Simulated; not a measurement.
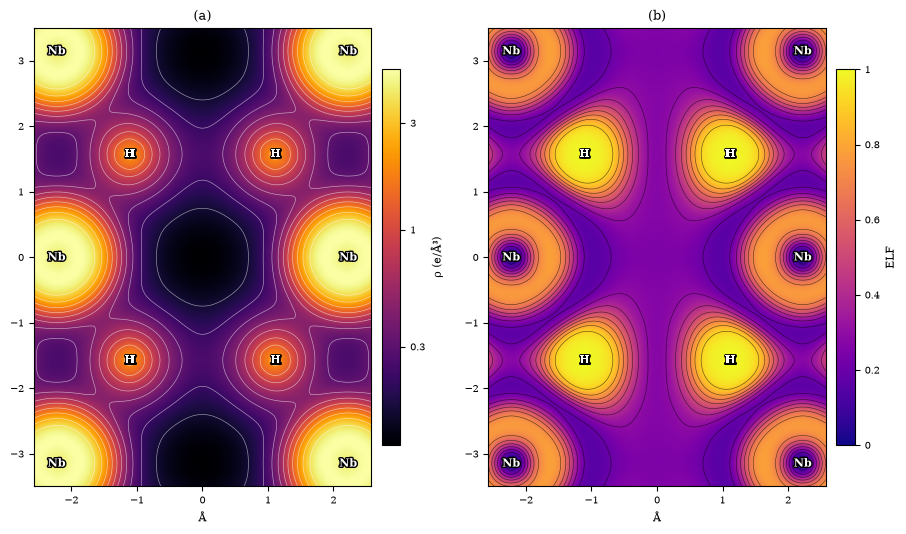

Figure. NbH₂. (a) valence charge density (pseudo); (b) electron localisation function on the (101) plane of the conventional cell.

Space group Fm-3m; computed pressure about 10 GPa in this cell; computed without spin polarisation.

The calculation used an electronic-structure code, DFT PBEsol, scalar-relativistic, plane waves, PAW.

Question: What do the fields say about this system?

Answer: Atoms in the plane: Nb and H. Nb–H (1.93 Å): ρ is about 0.76 e/Å³ halfway; the ELF climbs to about 1 towards the hydrogen. Between the atoms the lowest density in this plane is 0.11 e/Å³. The features right at Nb lie inside the PAW spheres, where the map follows smoothed inner orbitals and isn't to be read closely.

Timing: the PBEsol cell relaxation behind this (3 atoms in its input) took 19 s of wall time on one thread of Arm Neoverse V1, with a peak memory of 0.37 GiB. The host was shared, and the program was a development build.
